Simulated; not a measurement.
# CH₄BFGe: a spread of methods and bases, part 2 of 2

Gaussian basis; the settings change from run to run. The steps go on from the part before.

## Step 7: BLYP/def2-TZVPP

Set apart from the defaults: finite nuclei, D3(BJ) dispersion, relativity set to none.

File in.yaml:

```yaml
crystal:
  periodic: [false, false, false]
  atoms:
    - {symbol: F, position_ang: [-1.966203, 1.648068, -0.364660]}
    - {symbol: C, position_ang: [-0.967911, 0.864720, 0.033880]}
    - {symbol: B, position_ang: [-0.206830, -0.008151, -0.862166]}
    - {symbol: Ge, position_ang: [1.080880, -0.880378, 0.288103]}
    - {symbol: H, position_ang: [-0.823053, 0.983969, 1.108037]}
    - {symbol: H, position_ang: [-0.341550, -0.158689, -2.033613]}
    - {symbol: H, position_ang: [1.142309, -0.587528, 1.800188]}
    - {symbol: H, position_ang: [2.174458, -1.919109, -0.025570]}
basis:
  gaussian: {orbitals: def2-TZVPP, nuclear_model: gaussian}
hamiltonian: {xc: {name: BLYP}, dispersion: d3bj, pseudopotentials: {relativity: none}}
```

On the command line:

```bash
$ dft run in.yaml --threads 2 --pin off --events-out ev --progress --plain --max-ram 4352MiB
```

Output:

```text
Functional definition: BLYP
  name "BLYP"
  cite "Becke, Phys. Rev. A 38, 3098 (1988) doi:10.1103/PhysRevA.38.3098"
  cite "Lee, Yang & Parr, Phys. Rev. B 37, 785 (1988) doi:10.1103/PhysRevB.37.785"
  parameter beta = 0.0042
  parameter a = 0.04918
  parameter b = 0.132
  parameter c = 0.2533
  parameter d = 0.349
  exchange = b88_x(beta = beta)
  correlation = lyp_c(a = a, b = b, c = c, d = d)
1099 factors; their error is unknown
mean field evaluation 1: about -61003.0701 eV, gradient 6.5e1 eV
mean field evaluation 2: about -60944.7675 eV, gradient 1.5e2 eV
mean field evaluation 4: about -61009.0901 eV, gradient 3.5e1 eV
mean field evaluation 8: about -61013.7897 eV, gradient 4.4e-1 eV
mean field evaluation 16: about -61013.7679 eV, gradient 2.2e-4 eV
mean field -61013.76792222 eV, -2242.2146145244 hartree, gradient 6.9e-5 eV, S^2 0.000000; 0 other end points of the search recorded, 0 dependent functions left out
reference -61013.76825502 eV, -2242.2146267547 hartree; 28, 28 occupied and 169, 169 virtual orbitals, 1099 factors
Total energy: -61014.08910694 eV, -2242.2264178451 hartree
```

It took 1.8 s on 2 threads of Intel Xeon Platinum 8488C, shared host.

## Step 8: B3LYP/cc-pVTZ-DK

This run has D3(BJ) dispersion, high accuracy.

in.yaml: that of step 7 with these lines changed.

```diff
@@ -12,3 +12,5 @@
 basis:
-  gaussian: {orbitals: def2-TZVPP, nuclear_model: gaussian}
-hamiltonian: {xc: {name: BLYP}, dispersion: d3bj, pseudopotentials: {relativity: none}}
+  gaussian: {orbitals: cc-pVTZ-DK}
+hamiltonian: {xc: {name: B3LYP}, dispersion: d3bj}
+accuracy: high
+output: {forces: true}
```

Same command.

Output, cut to the lines that bear on the results:

```text
Functional definition: B3LYP
  name "B3LYP"
  cite "Stephens, Devlin, Chabalowski & Frisch, J. Phys. Chem. 98, 11623 (1994) doi:10.1021/j100096a001"
  cite "Becke, Phys. Rev. A 38, 3098 (1988) doi:10.1103/PhysRevA.38.3098"
  cite "Lee, Yang & Parr, Phys. Rev. B 37, 785 (1988) doi:10.1103/PhysRevB.37.785"
  cite "Vosko, Wilk & Nusair, Can. J. Phys. 58, 1200 (1980) doi:10.1139/p80-159"
[...]
3227 factors; integrals over basis functions are off by at most 5.2e-9 eV
[...]
mean field -61611.39068407 eV, -2264.1768459391 hartree, gradient 9.8e-9 eV, S^2 0.000000; 0 other end points of the search recorded, 0 dependent functions left out
[...]
reference -61611.39072362 eV, -2264.1768473926 hartree; 28, 28 occupied and 161, 161 virtual orbitals, 3227 factors
Total energy: -61611.65556975 eV, -2264.1865803084 hartree
Relativity: scalar
Atom 0 at    -1.966203     1.648068    -0.364660 Å, force    -0.286865     0.221721    -0.133962 eV/Å
Atom 1 at    -0.967911     0.864720     0.033880 Å, force     0.240359    -0.165917     0.200927 eV/Å
Atom 2 at    -0.206830    -0.008151    -0.862166 Å, force    -0.058009     0.028834    -0.089090 eV/Å
Atom 3 at     1.080880    -0.880378     0.288103 Å, force     0.126352    -0.100787     0.037575 eV/Å
Atom 4 at    -0.823053     0.983969     1.108037 Å, force    -0.009255    -0.017309    -0.112979 eV/Å
Atom 5 at    -0.341550    -0.158689    -2.033613 Å, force     0.039088     0.003614     0.162895 eV/Å
Atom 6 at     1.142309    -0.587528     1.800188 Å, force     0.003124    -0.023900    -0.090372 eV/Å
Atom 7 at     2.174458    -1.919109    -0.025570 Å, force    -0.054795     0.053745     0.025005 eV/Å
Dipole moment:     0.315588    -0.204300     0.320032 e Å
```

Run time: 15 s. Hardware: 2 threads of Intel Xeon Platinum 8488C, shared host; peak memory 1 GiB.

Largest force 0.387 eV/Å, dipole 2.37 D.

## Step 9: PBEsol/def2-TZVP

Set apart from the defaults: D4 dispersion.

in.yaml: that of step 8 with these lines changed.

```diff
@@ -12,5 +12,4 @@
 basis:
-  gaussian: {orbitals: cc-pVTZ-DK}
-hamiltonian: {xc: {name: B3LYP}, dispersion: d3bj}
-accuracy: high
+  gaussian: {orbitals: def2-TZVP}
+hamiltonian: {xc: {name: PBEsol}, dispersion: d4}
 output: {forces: true}
```

The command is unchanged.

Output, cut to the lines that bear on the results:

```text
Functional definition: PBEsol
  name "PBEsol"
  cite "Perdew et al., Phys. Rev. Lett. 100, 136406 (2008) doi:10.1103/PhysRevLett.100.136406"
  cite "Perdew, Burke & Ernzerhof, Phys. Rev. Lett. 77, 3865 (1996) doi:10.1103/PhysRevLett.77.3865"
  parent pbesol
[...]
1039 factors; their error is unknown
[...]
mean field -60942.60208115 eV, -2239.5993181030 hartree, gradient 3.6e-5 eV, S^2 0.000000; 0 other end points of the search recorded, 0 dependent functions left out
[...]
reference -60942.60211974 eV, -2239.5993195210 hartree; 28, 28 occupied and 137, 137 virtual orbitals, 1039 factors
Total energy: -60942.64840929 eV, -2239.6010206305 hartree
Atom 0 at    -1.966203     1.648068    -0.364660 Å, force    -0.275217     0.212962    -0.126572 eV/Å
Atom 1 at    -0.967911     0.864720     0.033880 Å, force     0.065211    -0.087293    -0.126540 eV/Å
Atom 2 at    -0.206830    -0.008151    -0.862166 Å, force     0.153766    -0.116753     0.084387 eV/Å
Atom 3 at     1.080880    -0.880378     0.288103 Å, force    -0.076912     0.042188    -0.120255 eV/Å
Atom 4 at    -0.823053     0.983969     1.108037 Å, force     0.065184     0.039206     0.418551 eV/Å
Atom 5 at    -0.341550    -0.158689    -2.033613 Å, force    -0.018435    -0.036989    -0.233618 eV/Å
Atom 6 at     1.142309    -0.587528     1.800188 Å, force    -0.006922     0.037429     0.138304 eV/Å
Atom 7 at     2.174458    -1.919109    -0.025570 Å, force     0.093325    -0.090750    -0.034257 eV/Å
Dipole moment:     0.283188    -0.178968     0.306946 e Å
```

It took 1.7 s on 2 threads of Intel Xeon Platinum 8488C, shared host.

Largest force 0.425 eV/Å, dipole 2.18 D.

## Step 10: RPBE/aug-cc-pVDZ

Set apart from the defaults: charge -1, multiplicity 2, atoms shaken by 0.03 Å, D4 dispersion.

File in.yaml:

```yaml
crystal:
  periodic: [false, false, false]
  atoms:
    - {symbol: F, position_ang: [-1.927299, 1.675628, -0.377308]}
    - {symbol: C, position_ang: [-0.984959, 0.900634, 0.027609]}
    - {symbol: B, position_ang: [-0.246882, -0.021808, -0.870959]}
    - {symbol: Ge, position_ang: [1.102390, -0.892668, 0.277948]}
    - {symbol: H, position_ang: [-0.833053, 0.989392, 1.106640]}
    - {symbol: H, position_ang: [-0.313291, -0.126442, -2.034585]}
    - {symbol: H, position_ang: [1.176490, -0.607373, 1.811722]}
    - {symbol: H, position_ang: [2.174033, -1.891780, -0.035015]}
basis:
  gaussian: {orbitals: aug-cc-pVDZ}
total_charge: -1
magnetization: {spin_polarized: true, initial_magnetization: 1}
hamiltonian: {xc: {name: RPBE}, dispersion: d4}
output: {forces: true}
```

The command is unchanged.

Output, cut to the lines that bear on the results:

```text
Functional definition: RPBE
  name "RPBE"
  cite "Hammer, Hansen & Nørskov, Phys. Rev. B 59, 7413 (1999) doi:10.1103/PhysRevB.59.7413"
  cite "Perdew, Burke & Ernzerhof, Phys. Rev. Lett. 77, 3865 (1996) doi:10.1103/PhysRevLett.77.3865"
[...]
1310 factors; their error is unknown
[...]
mean field -61009.48146990 eV, -2242.0570903071 hartree, gradient 4.5e-5 eV, S^2 0.761967; 3 other end points of the search recorded, 0 dependent functions left out
[...]
reference -61009.48154383 eV, -2242.0570930238 hartree; 29, 28 occupied and 112, 113 virtual orbitals, 1310 factors
Total energy: -61010.10536388 eV, -2242.0800179880 hartree
Atom 0 at    -1.927299     1.675628    -0.377308 Å, force    -4.152051     3.517818    -1.578066 eV/Å
Atom 1 at    -0.984959     0.900634     0.027609 Å, force     3.473332    -3.286973     0.549002 eV/Å
Atom 2 at    -0.246882    -0.021808    -0.870959 Å, force     0.149813     0.440909     1.491594 eV/Å
Atom 3 at     1.102390    -0.892668     0.277948 Å, force    -0.239028     0.259380     0.208358 eV/Å
Atom 4 at    -0.833053     0.989392     1.106640 Å, force     0.073586     0.051016     0.520786 eV/Å
Atom 5 at    -0.313291    -0.126442    -2.034585 Å, force    -0.186473    -0.144249    -1.078709 eV/Å
Atom 6 at     1.176490    -0.607373     1.811722 Å, force    -0.000419     0.005271     0.126139 eV/Å
Atom 7 at     2.174033    -1.891780    -0.035015 Å, force     0.881238    -0.843171    -0.239104 eV/Å
Dipole moment:    -0.028880     0.085641     0.167382 e Å
```

It took 4.8 s on 2 threads of Intel Xeon Platinum 8488C, shared host; peak memory 0.3 GiB.

Largest force 5.666 eV/Å, ⟨S²⟩ 0.762.

## Step 11: All runs side by side

```
              level  charge  multiplicity               geometry  functions  energy (eV)     time
 BHLYP/x2c-TZVPPall       0             1                relaxed        197   -61606.676     15 s
    RPBE/def2-mTZVP       0             3                relaxed        105   -61009.247    4.8 s
      wB97/def2-SVP       0             1  relaxed, point charge         94   -61003.799     12 s
PBE0-DH/aug-cc-pVDZ       1             2                relaxed        141   -60986.846     46 s
PBEsol/ANO-RCC-VTZP       0             1                relaxed        189   -61538.563  3.2 min
    BLYP/def2-TZVPP       0             1                relaxed        197   -61014.089    1.8 s
   B3LYP/cc-pVTZ-DK       0             1                relaxed        189   -61611.656     15 s
   PBEsol/def2-TZVP       0             1                relaxed        165   -60942.648    1.7 s
   RPBE/aug-cc-pVDZ      -1             2                 shaken        141   -61010.105    4.8 s
```

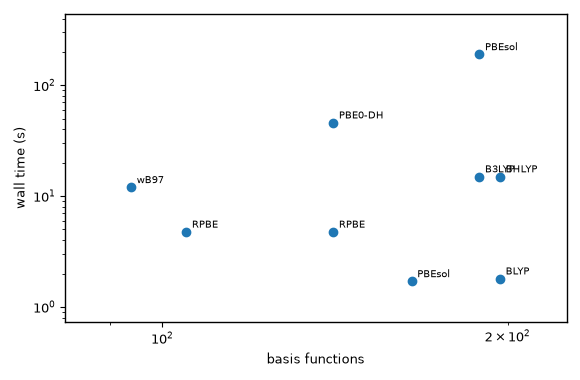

Wall time against the number of basis functions (shared host).

## Step 12: Outcome

What follows sums up all 2 parts.

| quantity | value |
| --- | --- |
| runs | 9 |
| quickest | PBEsol/def2-TZVP, 1.7 s |
| slowest | PBEsol/ANO-RCC-VTZP, 3.2 min |
| spread of total energies, same state and geometry | 669.0 eV |
| dipole, same state and geometry | 2.18 to 2.88 D |

In words: Run time spans a factor of 112, from PBEsol/def2-TZVP to PBEsol/ANO-RCC-VTZP. The jobs differ in tasks and options as well as level. The totals spread over 669 eV; they can't be compared across methods or bases. Some of these runs are scalar-relativistic and others not, which shifts the totals of all-electron atoms past neon by eV; core potentials, where a basis has them, take the core out of the total altogether. At the PBE0-D4/def2-TZVP geometry and in the same state, runs without warnings or point charges leave forces up to 0.45 eV/Å (BHLYP/x2c-TZVPPall). At that geometry and state the dipole changes by 32 % between the lowest and highest value.
